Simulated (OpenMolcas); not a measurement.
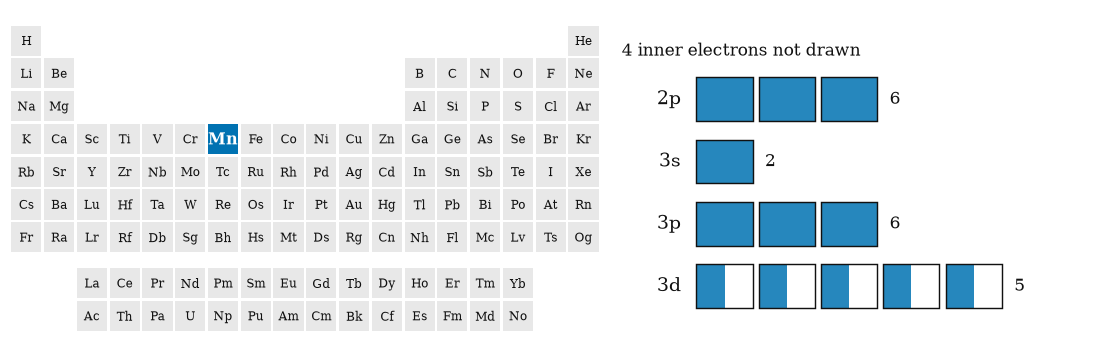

Left, the place of manganese in the periodic table; right, the outer shells of the leading configuration of the lowest level: a box for each of the 2l + 1 orbitals, shaded by the share of the shell that is filled, with the electron count at the right.

Mn²⁺: multiconfigurational calculation (part 1 of 2)

System: Mn²⁺, among 6 point charges of −1 e at 1.81 Å, trigonal antiprism (D3d), axial distortion 0.92, whose field is part of the energies.
Method: state-averaged CASSCF, active space 5 electrons in the shell 3d, basis ANO-RCC-VDZP, DKH2 scalar Hamiltonian, spin-orbit coupling by RASSI with atomic mean-field integrals (OpenMolcas).

**Summary**

| quantity | value |
| --- | --- |
| outcome | converged |
| energy of the lowest spin-free term | −1160.11911 hartree |
| energy of the lowest spin-orbit level | −1160.11918 hartree |
| largest spread among components of a term | 0.0 cm⁻¹ |
| hardware | 1 thread of Arm Neoverse V2, 24 GiB of memory available, shared host |
| wall time | 23 s |

**Notes**

Without dynamic correlation the splittings between terms come out too large, often by 20 to 50 %. To bear in mind: point charges lack covalency, field too small at true ligand charges; small active space favours high spin, ground spin may be wrong.

**Input file**
```
&GATEWAY
Coord
1

Mn 0.0 0.0 0.0
Basis=ANO-RCC-VDZP
Group=XYZ
NoMove
AngMom=0.0 0.0 0.0
AMFI
XField
3 Angstrom 0
0.000000 1.393758 1.154790 -1.000000
1.207030 -0.696879 1.154790 -1.000000
1.207030 0.696879 -1.154790 -1.000000
&SEWARD
&RASSCF
FileOrb=start.orb
Symmetry=1
Spin=6
nActEl=5 0 0
Inactive=3 6
Ras2=5 0
CIRoot=1 1 1
SDav=1
CIMx=300
Iter=120 100
PrWF=0.3
OrbListing=Nothing
MaxOrb=0
>>> COPY $Project.JobIph JOB001
&RASSCF
FileOrb=start.orb
Symmetry=1
Spin=4
nActEl=5 0 0
Inactive=3 6
Ras2=5 0
CIRoot=24 24 1
SDav=24
CIMx=300
Iter=120 100
PrWF=0.3
OrbListing=Nothing
MaxOrb=0
>>> COPY $Project.JobIph JOB002
&RASSCF
FileOrb=start.orb
Symmetry=1
Spin=2
nActEl=5 0 0
Inactive=3 6
Ras2=5 0
CIRoot=75 75 1
SDav=75
CIMx=300
Iter=120 100
PrWF=0.3
OrbListing=Nothing
MaxOrb=0
>>> COPY $Project.JobIph JOB003
&RASSI
NrOfJobIphs=3 1 24 75
1
1 2 3 4 5 6 7 8 9 10 11 12 13 14 15 16 17 18 19 20 21 22 23 24
1 2 3 4 5 6 7 8 9 10 11 12 13 14 15 16 17 18 19 20 21 22 23 24 25 26 27
28 29 30 31 32 33 34 35 36 37 38 39 40 41 42 43 44 45 46 47 48 49 50 51
52 53 54 55 56 57 58 59 60 61 62 63 64 65 66 67 68 69 70 71 72 73 74 75
IphNames
JOB001
JOB002
JOB003
EJob
SpinOrbit
DIPRint=1.0
SOCoupling=1000.0
Subsets=2
Property=9
'ANGMOM' 1 'ANGMOM' 2 'ANGMOM' 3 'MLTPL  1' 1 'MLTPL  1' 2 'MLTPL  1' 3
'AMFI' 1 'AMFI' 2 'AMFI' 3
SOProperty=3
'ANGMOM' 1 'ANGMOM' 2 'ANGMOM' 3
```

The file start.orb holds starting orbitals from an earlier step. A driver script formed the levels outside the program, from RASSI's spin-orbit matrix and the active-space energies, averaged over the components of each term or state.

Command:
```bash
OMP_NUM_THREADS=1 MOLCAS_MEM=1689 MOLCAS_PROJECT=a pymolcas a.inp > a.log  # once for each step of the input, in one work folder
```

**The program's output (extracts)**
```
--- SEWARD ---
Basis set label: MN.ANO-RCC...5S4P2D1F.

      Electronic valence basis set:
      ------------------
      Associated Effective Charge  25.000000 au
      Associated Actual Charge     25.000000 au
      Nuclear Model: Point charge

      Shell  nPrim  nBasis  Cartesian Spherical Contaminant
         s      21       5        X
         p      15       4        X
         d      10       2                 X
         f       6       1                 X
                  Relativistic Douglas-Kroll-Hess integrals:
                    - DKH order of Hamiltonian: 2
                    - DKH order of Properties : 0
                  Atomic mean-field integrals
--- RASSCF ---
Wave function specifications:
      -----------------------------

      Number of closed shell electrons          18
      Number of electrons in active shells       5
      Max number of holes in RAS1 space          0
      Max nr of electrons in RAS3 space          0
      Number of inactive orbitals                9
      Number of active orbitals                  5
      Number of secondary orbitals              20
      Spin quantum number                      2.5
      State symmetry                             1
Orbital specifications:
      -----------------------

      Symmetry species                           1   2
                                                ag  au
      Frozen orbitals                            0   0
      Inactive orbitals                          3   6
      Active orbitals                            5   0
      RAS1 orbitals                              0   0
      RAS2 orbitals                              5   0
      RAS3 orbitals                              0   0
      Secondary orbitals                         7  13
      Deleted orbitals                           0   0
      Number of basis functions                 15  19
      Number of CSFs                             1
      Number of root(s) required                 1
      Iter CI   SX   CI       RASSCF       Energy    max ROT     max BLB   max BLB  Level Ln srch  Step   QN
          iter iter root      energy       change     param      element    value   shift minimum  type update
 Nr of preliminary CI iterations:   1
      Total energies have been shifted. Add                -1000.00 au
        1   1    7    1  -160.09586244    0.00E+00  -6.60E-02    7  14 1  1.04E-01*  0.31   0.00    SX    NO
        2   1    7    1  -160.11400949   -1.81E-02* -2.32E-02    5  11 2  9.63E-02*  0.43   0.00    SX    NO
        3   1    7    1  -160.11800597   -4.00E-03* -1.31E-02    6  12 2 -3.45E-02*  0.37   0.00    SX    NO
        4   1    7    1  -160.11883661   -8.31E-04* -5.96E-03    5  11 2  1.95E-02*  0.40   0.00    SX    NO
        5   1    7    1  -160.11904562   -2.09E-04* -1.94E-03    6  12 2 -9.27E-03*  0.38   0.70    QN   YES
        6   1    6    1  -160.11910838   -6.28E-05* -1.73E-03    6   9 1  8.84E-04*  0.39   1.09    QN   YES
        7   1    5    1  -160.11911207   -3.69E-06* -1.20E-03    6   9 1  4.35E-04*  0.39   1.70    LS   YES
        8   1    6    1  -160.11911282   -7.46E-07* -3.30E-04    5  11 2  4.95E-04*  0.39   1.00    QN   YES
        9   1    5    1  -160.11911309   -2.77E-07* -9.01E-05    7  14 1 -5.82E-05   0.39   1.21    QN   YES
       10   1    4    1  -160.11911311   -1.49E-08*  1.33E-05    6  12 2 -1.28E-05   0.39   1.15    QN   YES
       11   1    3    1  -160.11911311   -9.45E-10  -2.89E-06    6  12 2 -5.20E-06   0.39   1.24    QN   YES
      Convergence after 11 iterations
       12   1    3    1  -160.11911311   -6.25E-11  -2.89E-06    5  12 1  5.04E-07   0.39   1.24    QN   YES
      Natural orbitals and occupation numbers for root  1
      sym 1:   1.000000   1.000000   1.000000   1.000000   1.000000
::    RASSCF root number  1 Total energy:  -1160.11911311
--- RASSCF ---
Wave function specifications:
      -----------------------------

      Number of closed shell electrons          18
      Number of electrons in active shells       5
      Max number of holes in RAS1 space          0
      Max nr of electrons in RAS3 space          0
      Number of inactive orbitals                9
      Number of active orbitals                  5
      Number of secondary orbitals              20
      Spin quantum number                      1.5
      State symmetry                             1
Orbital specifications:
      -----------------------

      Symmetry species                           1   2
                                                ag  au
      Frozen orbitals                            0   0
      Inactive orbitals                          3   6
      Active orbitals                            5   0
      RAS1 orbitals                              0   0
      RAS2 orbitals                              5   0
      RAS3 orbitals                              0   0
      Secondary orbitals                         7  13
      Deleted orbitals                           0   0
      Number of basis functions                 15  19
      Number of CSFs                            24
      Number of root(s) required                24
      Iter CI   SX   CI       RASSCF       Energy    max ROT     max BLB   max BLB  Level Ln srch  Step   QN
          iter iter root      energy       change     param      element    value   shift minimum  type update
 Nr of preliminary CI iterations:   1
      Total energies have been shifted. Add                -1000.00 au
        1   1    6    0  -159.93506227    0.00E+00  -1.54E-02    7  14 1 -2.39E-02*  0.38   0.00    SX    NO
        2   1    7    0  -159.93642830   -1.37E-03* -3.74E-03    4  11 2 -2.48E-02*  0.36   0.00    SX    NO
        3   1    7    0  -159.93663070   -2.02E-04* -3.13E-03    6  12 2  6.46E-03*  0.37   0.00    SX    NO
        4   1    6    0  -159.93667495   -4.42E-05*  1.29E-03    6  12 2 -5.09E-03*  0.36   0.00    SX    NO
        5   1    6    0  -159.93668608   -1.11E-05* -5.12E-04    5  10 2  2.19E-03*  0.36   0.67    QN   YES
        6   1    5    0  -159.93669012   -4.03E-06*  3.58E-04    6   9 1  1.71E-04*  0.36   1.04    QN   YES
        7   1    5    0  -159.93669022   -1.08E-07*  3.56E-04    6   9 1  9.42E-05   0.36   1.99    LS   YES
        8   1    5    0  -159.93669026   -3.55E-08*  6.13E-05    7  14 1  5.66E-05   0.36   1.00    QN   YES
        9   1    5    0  -159.93669027   -9.73E-09   1.83E-05    5   7 2 -1.23E-05   0.36   1.26    QN   YES
      Convergence after  9 iterations
       10   1    5    0  -159.93669027   -7.53E-10   1.83E-05    4  11 2  5.02E-06   0.36   1.26    QN   YES
      Natural orbitals and occupation numbers for root  1
      sym 1:   1.417678   0.582322   1.000000   0.582324   1.417676
      Natural orbitals and occupation numbers for root  2
      sym 1:   1.236359   0.369264   1.606483   0.763641   1.024254
      Natural orbitals and occupation numbers for root  3
      sym 1:   1.250676   0.751699   1.008458   0.380845   1.608321
::    RASSCF root number  1 Total energy:  -1159.98796457
::    RASSCF root number  2 Total energy:  -1159.98744675
::    RASSCF root number  3 Total energy:  -1159.98744675
::    RASSCF root number  4 Total energy:  -1159.98043822
::    RASSCF root number  5 Total energy:  -1159.97746993
::    RASSCF root number  6 Total energy:  -1159.97746993
::    RASSCF root number  7 Total energy:  -1159.97581035
::    RASSCF root number  8 Total energy:  -1159.97581035
::    RASSCF root number  9 Total energy:  -1159.97476185
::    RASSCF root number 10 Total energy:  -1159.94871443
::    RASSCF root number 11 Total energy:  -1159.94871443
::    RASSCF root number 12 Total energy:  -1159.94445612
::    RASSCF root number 13 Total energy:  -1159.94413707
::    RASSCF root number 14 Total energy:  -1159.94267335
::    RASSCF root number 15 Total energy:  -1159.94267334
::    RASSCF root number 16 Total energy:  -1159.93514385
::    RASSCF root number 17 Total energy:  -1159.93514384
::    RASSCF root number 18 Total energy:  -1159.87977702
::    RASSCF root number 19 Total energy:  -1159.87977701
::    RASSCF root number 20 Total energy:  -1159.87653068
::    RASSCF root number 21 Total energy:  -1159.87136813
::    RASSCF root number 22 Total energy:  -1159.86924936
::    RASSCF root number 23 Total energy:  -1159.86924936
::    RASSCF root number 24 Total energy:  -1159.86833977
--- RASSCF ---
Wave function specifications:
      -----------------------------

      Number of closed shell electrons          18
      Number of electrons in active shells       5
      Max number of holes in RAS1 space          0
      Max nr of electrons in RAS3 space          0
      Number of inactive orbitals                9
      Number of active orbitals                  5
      Number of secondary orbitals              20
      Spin quantum number                      0.5
      State symmetry                             1
Orbital specifications:
      -----------------------

      Symmetry species                           1   2
                                                ag  au
      Frozen orbitals                            0   0
      Inactive orbitals                          3   6
      Active orbitals                            5   0
      RAS1 orbitals                              0   0
      RAS2 orbitals                              5   0
      RAS3 orbitals                              0   0
      Secondary orbitals                         7  13
      Deleted orbitals                           0   0
      Number of basis functions                 15  19
      Number of CSFs                            75
      Number of root(s) required                75
      Iter CI   SX   CI       RASSCF       Energy    max ROT     max BLB   max BLB  Level Ln srch  Step   QN
          iter iter root      energy       change     param      element    value   shift minimum  type update
 Nr of preliminary CI iterations:   1
      Total energies have been shifted. Add                -1000.00 au
        1   1    6    0  -159.82820804    0.00E+00  -8.76E-03    5  12 1 -1.37E-02*  0.36   0.00    SX    NO
        2   1    7    0  -159.82868551   -4.77E-04*  2.39E-03    4  11 2 -1.51E-02*  0.35   0.00    SX    NO
        3   1    6    0  -159.82876125   -7.57E-05* -1.91E-03    6  12 2  4.31E-03*  0.35   0.00    SX    NO
        4   1    6    0  -159.82877942   -1.82E-05* -8.47E-04    5  10 2 -3.33E-03*  0.35   0.00    SX    NO
        5   1    6    0  -159.82878445   -5.03E-06*  4.07E-04    4  11 2  1.52E-03*  0.35   0.67    QN   YES
        6   1    5    0  -159.82878644   -1.99E-06*  3.63E-04    6   9 1  1.55E-04*  0.35   1.06    QN   YES
        7   1    5    0  -159.82878653   -9.86E-08*  3.94E-04    6   9 1  8.80E-05   0.35   2.09    LS   YES
        8   1    4    0  -159.82878657   -3.66E-08*  6.79E-05    6  12 2 -7.81E-05   0.35   1.00    QN   YES
        9   1    5    0  -159.82878658   -1.08E-08*  1.50E-05    5  12 1  1.04E-05   0.35   1.21    QN   YES
       10   1    4    0  -159.82878658   -5.57E-10  -5.90E-06    4  11 2  4.01E-06   0.35   1.12    QN   YES
      Convergence after 10 iterations
       11   1    4    0  -159.82878658   -3.02E-11  -5.90E-06    4  11 2  9.40E-07   0.35   1.12    QN   YES
      Natural orbitals and occupation numbers for root  1
      sym 1:   1.014490   0.246741   1.767141   0.217753   1.753874
      Natural orbitals and occupation numbers for root  2
      sym 1:   1.758661   0.208472   1.762525   0.256606   1.013736
      Natural orbitals and occupation numbers for root  3
      sym 1:   1.755983   0.244029   0.999976   0.244029   1.755983
::    RASSCF root number  1 Total energy:  -1159.93195158
::    RASSCF root number  2 Total energy:  -1159.93195158
::    RASSCF root number  3 Total energy:  -1159.93099637
::    RASSCF root number  4 Total energy:  -1159.92514227
::    RASSCF root number  5 Total energy:  -1159.92260022
::    RASSCF root number  6 Total energy:  -1159.92260022
::    RASSCF root number  7 Total energy:  -1159.92193409
::    RASSCF root number  8 Total energy:  -1159.92190104
::    RASSCF root number  9 Total energy:  -1159.92008717
::    RASSCF root number 10 Total energy:  -1159.92008717
::    RASSCF root number 11 Total energy:  -1159.91783941
::    RASSCF root number 12 Total energy:  -1159.91783941
::    RASSCF root number 13 Total energy:  -1159.91429487
::    RASSCF root number 14 Total energy:  -1159.90052717
::    RASSCF root number 15 Total energy:  -1159.90052717
::    RASSCF root number 16 Total energy:  -1159.90004937
::    RASSCF root number 17 Total energy:  -1159.89560346
::    RASSCF root number 18 Total energy:  -1159.89560346
::    RASSCF root number 19 Total energy:  -1159.88749365
::    RASSCF root number 20 Total energy:  -1159.88749365
::    RASSCF root number 21 Total energy:  -1159.88590303
::    RASSCF root number 22 Total energy:  -1159.87885529
::    RASSCF root number 23 Total energy:  -1159.87871353
::    RASSCF root number 24 Total energy:  -1159.87871352
::    RASSCF root number 25 Total energy:  -1159.87691783
::    RASSCF root number 26 Total energy:  -1159.87366401
::    RASSCF root number 27 Total energy:  -1159.87366401
::    RASSCF root number 28 Total energy:  -1159.87236785
::    RASSCF root number 29 Total energy:  -1159.86711459
::    RASSCF root number 30 Total energy:  -1159.86711459
```

(Continued in part 2.)
